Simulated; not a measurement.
**Si2C (singlet): one geometry, many settings**

Aim: run Si2C (singlet) at one geometry under a spread of methods and options, and see what each costs and gives.

Computed with an electronic-structure code, Gaussian basis. Level: the settings change from run to run.

18 further runs of the same task are left out: 6 that didn't finish, 12 set aside as unsound or not needed.

### Step 1. The system

The geometry is a PBE0/def2-TZVP stationary point (not a proven minimum) of the parent state, kept for this charge and spin.

3 atoms, charge 0, spin multiplicity 1.

Atoms are counted from 1 here; the program's logs count them from 0.

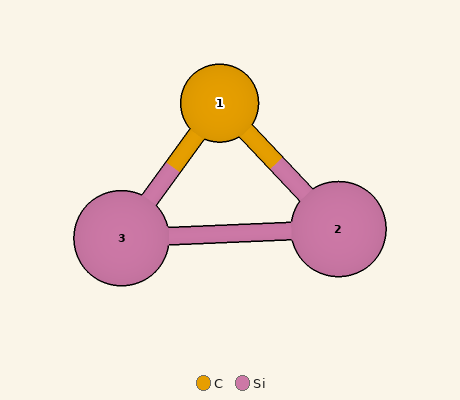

The geometry (carbon amber, silicon pink); atoms are numbered from 1 in the order of the file.

### Step 2. BCCD(T) on RHF/6-31G

Input file in.yaml:

```yaml
crystal:
  periodic: [false, false, false]
  atoms:
    - {symbol: C, position_ang: [0.000000, -1.134324, -0.058627]}
    - {symbol: Si, position_ang: [0.000000, 0.227422, 1.155842]}
    - {symbol: Si, position_ang: [0.000000, 0.257669, -1.130771]}
basis:
  gaussian: {orbitals: 6-31G}
magnetization: {spin_polarized: false}
hamiltonian: {pseudopotentials: {relativity: scalar}}
correlation: {method: bccd_t, electrons: valence, diis_vectors: 12}
accuracy: high
output: {forces: true}
```

Started as:

```
> dft run in.yaml --threads 1 --pin off --events-out ev --progress --plain --max-ram 2393MiB
```

The program printed, shortened:

```text
Functional definition: HF
  name "HF"
  cite "Fock, Z. Phys. 61, 126 (1930) doi:10.1007/BF01340294"
  parent pbe
[...]
786 factors; integrals over basis functions are off by at most 3.4e-9 eV
[...]
mean field -16777.11561809 eV, -616.5476270274 hartree, gradient 7.2e-8 eV, S^2 0.000000; 0 other end points of the search recorded, 0 dependent functions left out; unrestricted orbitals would lower it
11 core orbitals not correlated: weight in the atoms' cores, before any rotation towards them, 1.000 or more for the frozen orbitals, at most 0.000 for the correlated occupied ones
reference -16777.11561809 eV, -616.5476270274 hartree; 6, 6 occupied and 18, 18 virtual orbitals, 786 factors
second order -5.88635474 eV of doubles, -0.00000000 eV of singles
cycle   1  -5.44828565 eV  change    4.4e-1 eV  update   1.3e-1
[...]
cycle  28  -5.94293362 eV  change  -9.4e-11 eV  update  4.8e-10
perturbative correction -0.46502199 eV, -0.0170892431 hartree
[...]
Total energy: -16783.52357370 eV, -616.7831150528 hartree
Relativity: scalar
Atom 0 at     0.000000    -1.134324    -0.058627 Å, force    -0.000000     0.535653     1.071544 eV/Å
Atom 1 at     0.000000     0.227422     1.155842 Å, force     0.000000    -0.948723     3.421263 eV/Å
Atom 2 at     0.000000     0.257669    -1.130771 Å, force     0.000000     0.413069    -4.492806 eV/Å
Dipole moment:    -0.000000     0.123711     0.035834 e Å
```

Wall time 2.6 s (1 thread of Arm Neoverse V1, shared host).

From the report: correlation -6.4080 eV; largest double amplitude 0.13.

### Step 3. BCCD on RHF/cc-pVDZ

Input file in.yaml:

```yaml
crystal:
  periodic: [false, false, false]
  atoms:
    - {symbol: C, position_ang: [0.000000, -1.134324, -0.058627]}
    - {symbol: Si, position_ang: [0.000000, 0.227422, 1.155842]}
    - {symbol: Si, position_ang: [0.000000, 0.257669, -1.130771]}
basis:
  gaussian: {orbitals: cc-pVDZ}
magnetization: {spin_polarized: false}
correlation: {method: bccd, electrons: valence}
scf: {lower_state_search: off}
```

The command is unchanged.

The program printed, shortened:

```text
Functional definition: HF
  name "HF"
  cite "Fock, Z. Phys. 61, 126 (1930) doi:10.1007/BF01340294"
  parent pbe
[...]
503 factors; integrals over basis functions are off by at most 8.2e-4 eV
[...]
mean field -16750.51256095 eV, -615.5699827096 hartree, gradient 2.4e-6 eV, S^2 0.000000; 0 other end points of the search recorded, 0 dependent functions left out
11 core orbitals not correlated: weight in the atoms' cores, before any rotation towards them, 1.000 or more for the frozen orbitals, at most 0.000 for the correlated occupied ones
reference -16750.51256095 eV, -615.5699827096 hartree; 6, 6 occupied and 33, 33 virtual orbitals, 503 factors
second order -8.18353167 eV of doubles, -0.00000000 eV of singles
cycle   1  -8.12085591 eV  change    6.3e-2 eV  update   1.3e-1
[...]
cycle  14  -8.64583526 eV  change   -1.5e-6 eV  update   5.8e-6
Total energy: -16759.15839621 eV, -615.8877112951 hartree
Checks for a lower state left out: stability, starts, cluster_reference, orbital_swaps, neighbouring_geometries, increment
```

Wall time 0.63 s (1 thread of Arm Neoverse V1, shared host).

From the report: correlation -8.6458 eV; largest double amplitude 0.11.

### Step 4. CCSD(T) on RHF/aug-cc-pVDZ

in.yaml, as its differences from that of step 3:

```diff
@@ -7,5 +7,4 @@
 basis:
-  gaussian: {orbitals: cc-pVDZ}
+  gaussian: {orbitals: aug-cc-pVDZ}
 magnetization: {spin_polarized: false}
-correlation: {method: bccd, electrons: valence}
-scf: {lower_state_search: off}
+correlation: {method: ccsd_t, electrons: valence}
```

Launched as before.

The program printed, shortened:

```text
Functional definition: HF
  name "HF"
  cite "Fock, Z. Phys. 61, 126 (1930) doi:10.1007/BF01340294"
  parent pbe
[...]
800 factors; integrals over basis functions are off by at most 4.0e-4 eV
[...]
mean field -16750.62715449 eV, -615.5741939446 hartree, gradient 2.5e-6 eV, S^2 0.000000; 0 other end points of the search recorded, 0 dependent functions left out; unrestricted orbitals would lower it
[...]
11 core orbitals not correlated: weight in the atoms' cores, before any rotation towards them, 1.000 or more for the frozen orbitals, at most 0.000 for the correlated occupied ones
reference -16750.62715449 eV, -615.5741939446 hartree; 6, 6 occupied and 60, 60 virtual orbitals, 800 factors
second order -8.41927918 eV of doubles, -0.00000000 eV of singles
cycle   1  -8.33074998 eV  change    8.9e-2 eV  update   1.3e-1
[...]
cycle  14  -8.90825526 eV  change    5.2e-6 eV  update   5.5e-6
perturbative correction -0.64171010 eV, -0.0235824113 hartree
Total energy: -16760.17711986 eV, -615.9251486986 hartree
```

It took 2.6 s on 1 thread of Arm Neoverse V1, shared host.

From the report: correlation -9.5500 eV; T1 0.024; largest double amplitude 0.09.

### Step 5. BCCD(T) on RHF/cc-pVDZ

in.yaml, as its differences from that of step 4:

```diff
@@ -7,4 +7,5 @@
 basis:
-  gaussian: {orbitals: aug-cc-pVDZ}
+  gaussian: {orbitals: cc-pVDZ}
 magnetization: {spin_polarized: false}
-correlation: {method: ccsd_t, electrons: valence}
+correlation: {method: bccd_t, electrons: outside_noble_gas}
+accuracy: high
```

Same command.

The program printed, shortened:

```text
Functional definition: HF
  name "HF"
  cite "Fock, Z. Phys. 61, 126 (1930) doi:10.1007/BF01340294"
  parent pbe
[...]
1081 factors; integrals over basis functions are off by at most 3.6e-9 eV
[...]
mean field -16750.51264289 eV, -615.5699857209 hartree, gradient 4.7e-8 eV, S^2 0.000000; 0 other end points of the search recorded, 0 dependent functions left out; unrestricted orbitals would lower it
[...]
11 core orbitals not correlated: weight in the atoms' cores, before any rotation towards them, 1.000 or more for the frozen orbitals, at most 0.000 for the correlated occupied ones
reference -16750.51264289 eV, -615.5699857209 hartree; 6, 6 occupied and 33, 33 virtual orbitals, 1081 factors
second order -8.18355728 eV of doubles, -0.00000000 eV of singles
cycle   1  -8.12086272 eV  change    6.3e-2 eV  update   1.3e-1
[...]
cycle  32  -8.64584383 eV  change   2.0e-10 eV  update  5.5e-10
perturbative correction -0.64361312 eV, -0.0236523461 hartree
Total energy: -16759.80209984 eV, -615.9113669673 hartree
```

Wall time 2.6 s (1 thread of Arm Neoverse V1, shared host).

From the report: correlation -9.2895 eV; largest double amplitude 0.11.

### Step 6. BCCD(T) on RHF/cc-pVDZ

in.yaml, as its differences from that of step 5:

```diff
@@ -9,3 +9,2 @@
 magnetization: {spin_polarized: false}
-correlation: {method: bccd_t, electrons: outside_noble_gas}
-accuracy: high
+correlation: {method: bccd_t, electrons: valence}
```

Same command.

The program printed, shortened:

```text
Functional definition: HF
  name "HF"
  cite "Fock, Z. Phys. 61, 126 (1930) doi:10.1007/BF01340294"
  parent pbe
[...]
503 factors; integrals over basis functions are off by at most 8.2e-4 eV
[...]
mean field -16750.51256095 eV, -615.5699827096 hartree, gradient 2.4e-6 eV, S^2 0.000000; 0 other end points of the search recorded, 0 dependent functions left out; unrestricted orbitals would lower it
[...]
11 core orbitals not correlated: weight in the atoms' cores, before any rotation towards them, 1.000 or more for the frozen orbitals, at most 0.000 for the correlated occupied ones
reference -16750.51256095 eV, -615.5699827096 hartree; 6, 6 occupied and 33, 33 virtual orbitals, 503 factors
second order -8.18353167 eV of doubles, -0.00000000 eV of singles
cycle   1  -8.12085591 eV  change    6.3e-2 eV  update   1.3e-1
[...]
cycle  14  -8.64583526 eV  change   -1.5e-6 eV  update   5.8e-6
perturbative correction -0.64361043 eV, -0.0236522472 hartree
Total energy: -16759.80200664 eV, -615.9113635423 hartree
```

It took 1.1 s on 1 thread of Arm Neoverse V1, shared host.

From the report: correlation -9.2894 eV; largest double amplitude 0.11.

### Step 7. MP2 on RHF/cc-pVDZ

in.yaml, as its differences from that of step 6:

```diff
@@ -9,2 +9,4 @@
 magnetization: {spin_polarized: false}
-correlation: {method: bccd_t, electrons: valence}
+correlation: {method: mp2, electrons: outside_noble_gas}
+scf: {lower_state_search: full}
+output: {forces: true}
```

Launched as before.

The program printed, shortened:

```text
Functional definition: HF
  name "HF"
  cite "Fock, Z. Phys. 61, 126 (1930) doi:10.1007/BF01340294"
  parent pbe
[...]
503 factors; integrals over basis functions are off by at most 8.2e-4 eV
[...]
mean field -16750.51256095 eV, -615.5699827096 hartree, gradient 2.4e-6 eV, S^2 0.000000; 0 other end points of the search recorded, 0 dependent functions left out; unrestricted orbitals would lower it
11 core orbitals not correlated: weight in the atoms' cores, before any rotation towards them, 1.000 or more for the frozen orbitals, at most 0.000 for the correlated occupied ones
reference -16750.51256095 eV, -615.5699827096 hartree; 6, 6 occupied and 33, 33 virtual orbitals, 503 factors
second order -8.18353167 eV of doubles, -0.00000000 eV of singles
[...]
Total energy: -16758.69609262 eV, -615.8707219515 hartree
Atom 0 at     0.000000    -1.134324    -0.058627 Å, force     0.000000     2.451636     1.254426 eV/Å
Atom 1 at     0.000000     0.227422     1.155842 Å, force     0.000000    -1.936256     1.745906 eV/Å
Atom 2 at     0.000000     0.257669    -1.130771 Å, force    -0.000000    -0.515380    -3.000332 eV/Å
Dipole moment:    -0.000000     0.185377     0.043584 e Å
```

Wall time 0.81 s (1 thread of Arm Neoverse V1, shared host).

### Step 8. CCSDT(Q) on RHF/STO-3G

Input file in.yaml:

```yaml
crystal:
  periodic: [false, false, false]
  atoms:
    - {symbol: C, position_ang: [0.000000, -1.134324, -0.058627]}
    - {symbol: Si, position_ang: [0.000000, 0.227422, 1.155842]}
    - {symbol: Si, position_ang: [0.000000, 0.257669, -1.130771]}
basis:
  gaussian: {orbitals: STO-3G, fitting: {mean_field: def2-universal-jkfit}}
magnetization: {spin_polarized: false}
correlation: {method: ccsdt_q, electrons: all}
accuracy: high
```

The command is unchanged.

The program printed, shortened:

```text
Functional definition: HF
  name "HF"
  cite "Fock, Z. Phys. 61, 126 (1930) doi:10.1007/BF01340294"
  parent pbe
[...]
331 factors; integrals over basis functions are off by at most 7.5e-3 eV
[...]
mean field -16554.60920073 eV, -608.3706670098 hartree, gradient 1.0e-8 eV, S^2 0.000000; 0 other end points of the search recorded, 0 dependent functions left out; unrestricted orbitals would lower it
reference -16554.60920073 eV, -608.3706670098 hartree; 17, 17 occupied and 6, 6 virtual orbitals, 331 factors
second order -5.69466102 eV of doubles, -0.00000000 eV of singles
cycle   1  -4.97510609 eV  change    7.2e-1 eV  update   1.6e-1
[...]
cycle  32  -5.97325339 eV  change  -8.4e-10 eV  update  6.0e-10
perturbative correction -0.09196291 eV, -0.0033795746 hartree
Total energy: -16560.67441703 eV, -608.5935595977 hartree
```

It took 9 s on 1 thread of Arm Neoverse V1, shared host; peak memory 0.35 GiB.

From the report: correlation -6.0652 eV; T1 0.016; largest double amplitude 0.18.

### Step 9. MRCISD+Q(8,5)/STO-3G

Input file in.yaml:

```yaml
crystal:
  periodic: [false, false, false]
  atoms:
    - {symbol: C, position_ang: [0.000000, -1.134324, -0.058627]}
    - {symbol: Si, position_ang: [0.000000, 0.227422, 1.155842]}
    - {symbol: Si, position_ang: [0.000000, 0.257669, -1.130771]}
basis:
  gaussian: {orbitals: STO-3G}
correlation: {method: fic_mrcisd_q, electrons: outside_noble_gas, active_space: {window: {electrons: 8, orbitals: 5}, states: [{multiplicity: 1, weights: [0.5, 1, 1]}, {multiplicity: 3, weights: [1]}], root: 1}}
```

The command is unchanged.

The program printed, shortened:

```text
Functional definition: HF
  name "HF"
  cite "Fock, Z. Phys. 61, 126 (1930) doi:10.1007/BF01340294"
  parent pbe
[...]
415 factors; integrals over basis functions are off by at most 2.7e-8 eV
[...]
mean field -16554.59260346 eV, -608.3700570714 hartree, gradient 9.9e-6 eV, S^2 0.000000; 0 other end points of the search recorded, 0 dependent functions left out; unrestricted orbitals would lower it
reference -16554.59260346 eV, -608.3700570714 hartree; 17, 17 occupied and 6, 6 virtual orbitals, 415 factors
state -16555.61302454 eV, -608.4075568543 hartree
state -16552.66354498 eV, -608.2991654797 hartree
state -16552.57799481 eV, -608.2960215689 hartree
contracted CI cycle   1: correlation 0.00000000 eV, 0.0000000000 hartree, residual 1.29e1 eV
contracted CI cycle   2: correlation -3.71241207 eV, -0.1364286273 hartree, residual 3.78e0 eV
[...]
contracted CI cycle   2: correlation -3.76559628 eV, -0.1383831109 hartree, residual 3.11e0 eV
contracted CI cycle   3: correlation -4.08915185 eV, -0.1502735587 hartree, residual 1.01e0 eV
contracted CI cycle   4: correlation -4.12428113 eV, -0.1515645358 hartree, residual 4.17e-1 eV
contracted CI cycle   5: correlation -4.13056263 eV, -0.1517953769 hartree, residual 1.73e-1 eV
contracted CI cycle   6: correlation -4.13149972 eV, -0.1518298143 hartree, residual 6.07e-2 eV
contracted CI cycle   7: correlation -4.13162216 eV, -0.1518343140 hartree, residual 2.38e-2 eV
contracted CI cycle   8: correlation -4.13164053 eV, -0.1518349890 hartree, residual 9.25e-3 eV
contracted CI cycle   9: correlation -4.13164321 eV, -0.1518350875 hartree, residual 3.41e-3 eV
contracted CI cycle  10: correlation -4.13164362 eV, -0.1518351023 hartree, residual 1.24e-3 eV
state -16554.06604143 eV, -608.3507062737 hartree; corrected -16558.77160556 eV, -608.5236325660 hartree
Total energy: -16557.72999103 eV, -608.4853539377 hartree
```

It took 1.1 s on 1 thread of Arm Neoverse V1, shared host.

From the report: 17 determinants; active occupations (of the averaged states) 1.99, 1.87, 1.71, 1.53, 0.90.

### Step 10. CCSD on UHF/cc-pVDZ

Input file in.yaml:

```yaml
crystal:
  periodic: [false, false, false]
  atoms:
    - {symbol: C, position_ang: [0.000000, -1.134324, -0.058627]}
    - {symbol: Si, position_ang: [0.000000, 0.227422, 1.155842]}
    - {symbol: Si, position_ang: [0.000000, 0.257669, -1.130771]}
basis:
  gaussian: {orbitals: cc-pVDZ}
magnetization: {spin_polarized: true, initial_magnetization: 0}
correlation: {method: ccsd, electrons: valence}
```

Launched as before.

The program printed, shortened:

```text
Functional definition: HF
  name "HF"
  cite "Fock, Z. Phys. 61, 126 (1930) doi:10.1007/BF01340294"
  parent pbe
[...]
503 factors; integrals over basis functions are off by at most 8.2e-4 eV
[...]
mean field -16750.89156667 eV, -615.5839109129 hartree, gradient 1.9e-6 eV, S^2 0.777765; 17 other end points of the search recorded, 0 dependent functions left out
determinant -16750.89156667 eV, -615.5839109129 hartree, with singles and doubles -16759.08397341 eV, -615.8849763077 hartree
determinant -16749.58972303 eV, -615.5360690418 hartree, with singles and doubles -16757.65222462 eV, -615.8323605100 hartree
determinant -16748.91919431 eV, -615.5114275656 hartree, with singles and doubles -16756.52594502 eV, -615.7909704984 hartree
determinant -16748.60989565 eV, -615.5000610496 hartree, with singles and doubles -16756.02706895 eV, -615.7726371409 hartree
determinant -16747.73913842 eV, -615.4680613117 hartree, with singles and doubles -16755.35580316 eV, -615.7479685779 hartree
determinant -16747.70058707 eV, -615.4666445758 hartree, with singles and doubles -16755.70044556 eV, -615.7606339528 hartree
determinant -16750.51256095 eV, -615.5699827096 hartree, with singles and doubles -16759.19801666 eV, -615.8891673199 hartree
11 core orbitals not correlated: weight in the atoms' cores, before any rotation towards them, 1.000 or more for the frozen orbitals, at most 0.000 for the correlated occupied ones
reference -16750.89156667 eV, -615.5839109129 hartree; 6, 6 occupied and 33, 33 virtual orbitals, 503 factors
second order -6.98414021 eV of doubles, -0.00000000 eV of singles
cycle   1  -8.19582074 eV  change   -3.4e-3 eV  update   1.2e-2
[...]
cycle  14  -8.25693379 eV  change    2.5e-6 eV  update   4.6e-6
WARN: the results are in doubt because among natural orbitals full CI differs from the method by -0.092 eV
Total energy: -16759.14850046 eV, -615.8873476331 hartree
In doubt: among natural orbitals full CI differs from the method by -0.092 eV
```

It took 9.5 s on 1 thread of Arm Neoverse V1, shared host.

From the report: ⟨S²⟩ of the determinant 0.778 (pure singlet: 0.00); correlation -8.2569 eV; T1 0.093; largest double amplitude 0.11. The determinant is far from a pure spin state, so its energy mixes those of several spin states (harmless only where they are near-degenerate, as at dissociation). The program marks this result as in doubt; its last lines say why.

### Step 11. All runs side by side

 † marks a result that the program doubts.

```csv
level,correlated,functions,energy (eV),time
BCCD(T) on RHF/6-31G (relativity set),valence,35,-16783.5236,2.6 s
BCCD on RHF/cc-pVDZ,valence,50,-16759.1584,0.63 s
CCSD(T) on RHF/aug-cc-pVDZ,valence,77,-16760.1771,2.6 s
BCCD(T) on RHF/cc-pVDZ,outside noble gas,50,-16759.8021,2.6 s
BCCD(T) on RHF/cc-pVDZ,valence,50,-16759.8020,1.1 s
MP2 on RHF/cc-pVDZ,outside noble gas,50,-16758.6961,0.81 s
CCSDT(Q) on RHF/STO-3G,all,23,-16560.6744,9 s
"MRCISD+Q(8,5)/STO-3G (excited root 1 of an average)",outside noble gas,23,-16557.7300,1.1 s
CCSD on UHF/cc-pVDZ †,valence,50,-16759.1485,9.5 s
```

### Step 12. Results

| quantity | value |
| --- | --- |
| runs | 9 |
| quickest | BCCD on RHF/cc-pVDZ, 0.63 s |
| slowest | CCSD on UHF/cc-pVDZ †, 9.5 s |

Total energies in different bases, with other cores or another treatment of relativity can't be set against each other. CCSD on UHF/cc-pVDZ † took 15 times as long as BCCD on RHF/cc-pVDZ; the jobs differ in more than the method.
